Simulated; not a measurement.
**C₃H₅ClOSi: single points with varied inputs**

How do the results and run time of C₃H₅ClOSi respond when the settings are drawn wide?

Method: the settings change from run to run; program: unnamed code, Gaussian basis.

## (1) The molecule

The geometry comes from an earlier relaxation with PBE0-D4 in a triple-zeta def2 set; it is a stationary point, not always the lowest conformer.

SMILES `OC1=C([SiH2]Cl)C1`, 11 atoms, charge 0, spin multiplicity 1.

Atoms are counted from 1 here; the program's logs count them from 0.

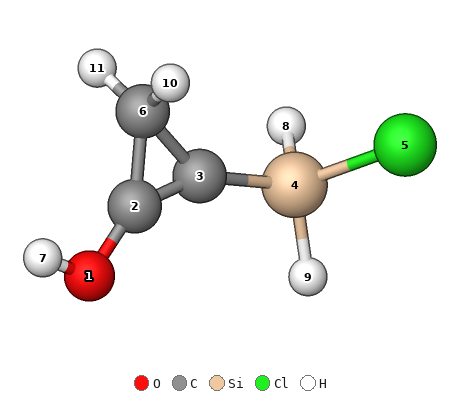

The structure; oxygen red, carbon grey, silicon light orange, chlorine green, hydrogen white; atoms are numbered from 1 in the order of the file.

Coordinates:

```xyz
11
charge 0, multiplicity 1
O    -1.40049   -0.37914    1.97783
C    -0.55844    0.09364    1.07794
C    -0.06039   -0.03394   -0.11233
Si    0.16377   -0.83833   -1.71843
Cl    2.09351   -1.54851   -1.87987
C     0.42984    1.12821    0.79519
H    -1.35909    0.17228    2.76641
H    -0.02064    0.12599   -2.82733
H    -0.75937   -1.98691   -1.86033
H     1.42729    1.06302    1.23311
H     0.10952    2.14670    0.56860
```

## (2) LC-wPBE/6-31G*

Contents of in.yaml:

```yaml
crystal:
  periodic: [false, false, false]
  atoms:
    - {symbol: O, position_ang: [-1.400493, -0.379139, 1.977833]}
    - {symbol: C, position_ang: [-0.558436, 0.093641, 1.077944]}
    - {symbol: C, position_ang: [-0.060391, -0.033937, -0.112328]}
    - {symbol: Si, position_ang: [0.163773, -0.838333, -1.718432]}
    - {symbol: Cl, position_ang: [2.093513, -1.548510, -1.879870]}
    - {symbol: C, position_ang: [0.429836, 1.128207, 0.795192]}
    - {symbol: H, position_ang: [-1.359095, 0.172278, 2.766410]}
    - {symbol: H, position_ang: [-0.020642, 0.125986, -2.827334]}
    - {symbol: H, position_ang: [-0.759372, -1.986914, -1.860333]}
    - {symbol: H, position_ang: [1.427288, 1.063016, 1.233115]}
    - {symbol: H, position_ang: [0.109519, 2.146704, 0.568603]}
basis:
  gaussian: {orbitals: "6-31G*"}
hamiltonian: {xc: {name: LC-wPBE}}
```

The run is started by

```
$ dft run in.yaml --threads 4 --pin off --events-out ev --progress --plain --max-ram 10444MiB
```

The program printed:

```text
Functional definition: LC-wPBE
  name "LC-wPBE"
  cite "Vydrov & Scuseria, J. Chem. Phys. 125, 234109 (2006) doi:10.1063/1.2409292"
  cite "Heyd & Scuseria, J. Chem. Phys. 120, 7274 (2004) doi:10.1063/1.1668634"
  cite "Ernzerhof & Perdew, J. Chem. Phys. 109, 3313 (1998) doi:10.1063/1.476928"
  cite "Perdew, Burke & Ernzerhof, Phys. Rev. Lett. 77, 3865 (1996) doi:10.1103/PhysRevLett.77.3865"
  parent pbe
  parameter omega = 0.4/bohr
  exchange = pbe_x_sr(omega) + exact_x_lr(omega)
  correlation = pbe_c
1277 factors; their error is unknown
396 factors; integrals over basis functions are off by at most 1.2e-5 eV
mean field evaluation 1: about -25625.3455 eV, gradient 3.7e1 eV
mean field evaluation 2: about -25627.0664 eV, gradient 2.6e1 eV
mean field evaluation 4: about -25628.3177 eV, gradient 1.7e0 eV
mean field evaluation 8: about -25628.3332 eV, gradient 8.4e-2 eV
mean field evaluation 16: about -25628.2289 eV, gradient 2.9e-4 eV
mean field -25628.22891032 eV, -941.8200410168 hartree, gradient 3.2e-5 eV, S^2 0.000000; 0 other end points of the search recorded, 0 dependent functions left out
reference -25628.22891033 eV, -941.8200410170 hartree; 31, 31 occupied and 77, 77 virtual orbitals, 1277 factors
Total energy: -25628.22891033 eV, -941.8200410170 hartree
```

Run time: 0.7 s. Hardware: 4 threads of Intel Xeon 6975P-C, shared host.

## (3) PBE/cc-pVTZ-DK

Options: charge +1, multiplicity 2, D3(BJ) with three-body dispersion.

Changes to in.yaml since step 2:

```diff
@@ -15,3 +15,5 @@
 basis:
-  gaussian: {orbitals: "6-31G*"}
-hamiltonian: {xc: {name: LC-wPBE}}
+  gaussian: {orbitals: cc-pVTZ-DK}
+total_charge: 1
+magnetization: {spin_polarized: true, initial_magnetization: 1}
+hamiltonian: {xc: {name: PBE}, dispersion: d3bjatm}
```

The command is unchanged.

The program printed:

```text
Functional definition: PBE
  name "PBE"
  cite "Perdew, Burke & Ernzerhof, Phys. Rev. Lett. 77, 3865 (1996) doi:10.1103/PhysRevLett.77.3865"
  parent pbe
  parameter kappa = 0.804
  parameter beta = 0.06672455060314922
  exchange = pbe_x(kappa = kappa, mu = beta*pi^2/3)
  correlation = pbe_c(beta = beta)
1509 factors; their error is unknown
mean field evaluation 1: about -25653.2669 eV, gradient 6.6e1 eV
mean field evaluation 2: about -25437.3503 eV, gradient 1.7e2 eV
mean field evaluation 4: about -25669.2104 eV, gradient 3.2e1 eV
mean field evaluation 8: about -25675.3067 eV, gradient 1.1e0 eV
mean field evaluation 16: about -25675.2607 eV, gradient 8.0e-2 eV
mean field evaluation 32: about -25674.0873 eV, gradient 1.1e1 eV
mean field -25675.26078223 eV, -943.5484304301 hartree, gradient 1.6e-5 eV, S^2 0.752264; 5 other end points of the search recorded, 0 dependent functions left out
reference -25675.26082727 eV, -943.5484320855 hartree; 31, 30 occupied and 227, 228 virtual orbitals, 1509 factors
Total energy: -25675.52402186 eV, -943.5581043082 hartree
Relativity: scalar
```

Wall time 4.1 s (4 threads of Intel Xeon 6975P-C, shared host).

⟨S²⟩ 0.752.

## (4) r2SCAN0/6-31G*

Options: a grid of angular degree 47.

Changes to in.yaml since step 3:

```diff
@@ -15,5 +15,3 @@
 basis:
-  gaussian: {orbitals: cc-pVTZ-DK}
-total_charge: 1
-magnetization: {spin_polarized: true, initial_magnetization: 1}
-hamiltonian: {xc: {name: PBE}, dispersion: d3bjatm}
+  gaussian: {orbitals: "6-31G*", final_grid: {core_spheres: 20, valence_spheres: 16, degree: 47}}
+hamiltonian: {xc: {name: r2SCAN0}}
```

Launched as before.

The program printed:

```text
Functional definition: r2SCAN0
  name "r2SCAN0"
  cite "Bursch, Neugebauer, Ehlert & Grimme, J. Chem. Phys. 156, 134105 (2022) doi:10.1063/5.0086040"
  cite "Furness, Kaplan, Ning, Perdew & Sun, J. Phys. Chem. Lett. 11, 8208 (2020) doi:10.1021/acs.jpclett.0c02405"
  cite "Furness, Kaplan, Ning, Perdew & Sun, J. Phys. Chem. Lett. 11, 9248 (2020) doi:10.1021/acs.jpclett.0c03077"
  parent r2scan
  parameter a = 0.25
  parameter k0 = 0.174
  parameter k1 = 0.065
  parameter a1 = 4.9479
  exchange = (1 - a)*r2scan_x(k0 = k0, k1 = k1, a1 = a1) + a*exact_x
  correlation = r2scan_c
1046 factors; integrals over basis functions are off by at most 7.6e-4 eV
mean field evaluation 1: about -25628.0230 eV, gradient 4.3e1 eV
mean field evaluation 2: about -25627.9453 eV, gradient 4.3e1 eV
mean field evaluation 4: about -25632.0282 eV, gradient 3.0e0 eV
mean field evaluation 8: about -25632.3453 eV, gradient 2.9e-1 eV
mean field evaluation 16: about -25632.3455 eV, gradient 1.3e-4 eV
mean field -25632.34547979 eV, -941.9713221545 hartree, gradient 6.2e-6 eV, S^2 0.000000; 0 other end points of the search recorded, 0 dependent functions left out
reference -25632.34548734 eV, -941.9713224319 hartree; 31, 31 occupied and 77, 77 virtual orbitals, 1046 factors
Total energy: -25632.34548734 eV, -941.9713224319 hartree
```

It took 1.4 s on 4 threads of Intel Xeon 6975P-C, shared host.

## (5) PBE/def2-mTZVPP

Changes to in.yaml since step 4:

```diff
@@ -15,3 +15,3 @@
 basis:
-  gaussian: {orbitals: "6-31G*", final_grid: {core_spheres: 20, valence_spheres: 16, degree: 47}}
-hamiltonian: {xc: {name: r2SCAN0}}
+  gaussian: {orbitals: def2-mTZVPP}
+hamiltonian: {xc: {name: PBE}}
```

Launched as before.

The program printed:

```text
Functional definition: PBE
  name "PBE"
  cite "Perdew, Burke & Ernzerhof, Phys. Rev. Lett. 77, 3865 (1996) doi:10.1103/PhysRevLett.77.3865"
  parent pbe
  parameter kappa = 0.804
  parameter beta = 0.06672455060314922
  exchange = pbe_x(kappa = kappa, mu = beta*pi^2/3)
  correlation = pbe_c(beta = beta)
1499 factors; their error is unknown
mean field evaluation 1: about -25613.7799 eV, gradient 7.2e1 eV
mean field evaluation 2: about -25582.1658 eV, gradient 1.3e2 eV
mean field evaluation 4: about -25625.0555 eV, gradient 1.4e1 eV
mean field evaluation 8: about -25625.5127 eV, gradient 1.7e-1 eV
mean field evaluation 16: about -25625.4861 eV, gradient 1.9e-4 eV
mean field -25625.48614764 eV, -941.7192463475 hartree, gradient 3.2e-5 eV, S^2 0.000000; 0 other end points of the search recorded, 0 dependent functions left out
reference -25625.48619034 eV, -941.7192479164 hartree; 31, 31 occupied and 129, 129 virtual orbitals, 1499 factors
Total energy: -25625.48619034 eV, -941.7192479164 hartree
```

Wall time 0.75 s (4 threads of Intel Xeon 6975P-C, shared host).

## (6) SVWN5/cc-pVTZ-DK

Options: atoms shaken by 0.08 Å, a point charge of -1.00 e beside it, the search for lower states set to light.

Contents of in.yaml:

```yaml
crystal:
  periodic: [false, false, false]
  atoms:
    - {symbol: O, position_ang: [-1.323133, -0.427518, 2.005706]}
    - {symbol: C, position_ang: [-0.313589, 0.054003, 0.939594]}
    - {symbol: C, position_ang: [0.030234, 0.020839, -0.138715]}
    - {symbol: Si, position_ang: [0.224325, -0.850745, -1.754598]}
    - {symbol: Cl, position_ang: [2.032648, -1.664539, -1.919696]}
    - {symbol: C, position_ang: [0.393707, 1.011627, 0.823205]}
    - {symbol: H, position_ang: [-1.387806, 0.131657, 2.809117]}
    - {symbol: H, position_ang: [-0.019231, 0.121871, -2.804219]}
    - {symbol: H, position_ang: [-0.601265, -2.107653, -2.013274]}
    - {symbol: H, position_ang: [1.568549, 1.134901, 1.284759]}
    - {symbol: H, position_ang: [0.085246, 2.093463, 0.635727]}
basis:
  gaussian: {orbitals: cc-pVTZ-DK, point_charges: [{charge: -1.00, position_ang: [5.539, -0.498, 0.190]}]}
hamiltonian: {xc: {name: SVWN5}}
scf: {lower_state_search: light}
output: {forces: true}
```

Launched as before.

The program printed:

```text
Functional definition: SVWN5
  name "SVWN5"
  cite "Dirac, Proc. Camb. Phil. Soc. 26, 376 (1930) doi:10.1017/S0305004100016108"
  cite "Slater, Phys. Rev. 81, 385 (1951) doi:10.1103/PhysRev.81.385"
  cite "Vosko, Wilk & Nusair, Can. J. Phys. 58, 1200 (1980) doi:10.1139/p80-159"
  exchange = slater_x
  correlation = vwn5_c
1509 factors; their error is unknown
mean field evaluation 1: about -25561.5762 eV, gradient 9.0e1 eV
mean field evaluation 2: about -25500.2597 eV, gradient 1.7e2 eV
mean field evaluation 4: about -25577.8333 eV, gradient 2.1e1 eV
mean field evaluation 8: about -25578.8546 eV, gradient 3.5e-1 eV
mean field evaluation 16: about -25578.7933 eV, gradient 4.8e-4 eV
mean field -25578.79326853 eV, -940.0033146896 hartree, gradient 4.0e-5 eV, S^2 0.000000; 0 other end points of the search recorded, 0 dependent functions left out
the calculation of the forces begins
reference -25578.79331303 eV, -940.0033163252 hartree; 31, 31 occupied and 227, 227 virtual orbitals, 1509 factors
Total energy: -25578.79331303 eV, -940.0033163252 hartree
Relativity: scalar
Atom 0 at    -1.323133    -0.427518     2.005706 Å, force     1.864301    -0.081539    -2.957585 eV/Å
Atom 1 at    -0.313589     0.054003     0.939594 Å, force   -17.001980   -10.806770    20.873720 eV/Å
Atom 2 at     0.030234     0.020839    -0.138715 Å, force     4.122406    -4.048693   -17.199113 eV/Å
Atom 3 at     0.224325    -0.850745    -1.754598 Å, force    -0.608850    -0.402038     0.515589 eV/Å
Atom 4 at     2.032648    -1.664539    -1.919696 Å, force     1.243700    -0.136498    -0.027208 eV/Å
Atom 5 at     0.393707     1.011627     0.823205 Å, force    12.762012    15.473357     0.432643 eV/Å
Atom 6 at    -1.387806     0.131657     2.809117 Å, force     0.836113     0.295745    -0.705025 eV/Å
Atom 7 at    -0.019231     0.121871    -2.804219 Å, force    -0.125678     0.535279    -0.640791 eV/Å
Atom 8 at    -0.601265    -2.107653    -2.013274 Å, force    -0.299115     0.666719     0.419167 eV/Å
Atom 9 at     1.568549     1.134901     1.284759 Å, force    -2.563977    -0.727544    -1.028930 eV/Å
Atom 10 at     0.085246     2.093463     0.635727 Å, force    -0.192287    -0.784432     0.312224 eV/Å
Dipole moment:     0.247518     0.350257     0.191412 e Å
```

Run time: 1.2 s. Hardware: 4 threads of Intel Xeon 6975P-C, shared host.

Largest force 29.010 eV/Å, dipole 2.26 D.

(Continued in part 2 of 2.)
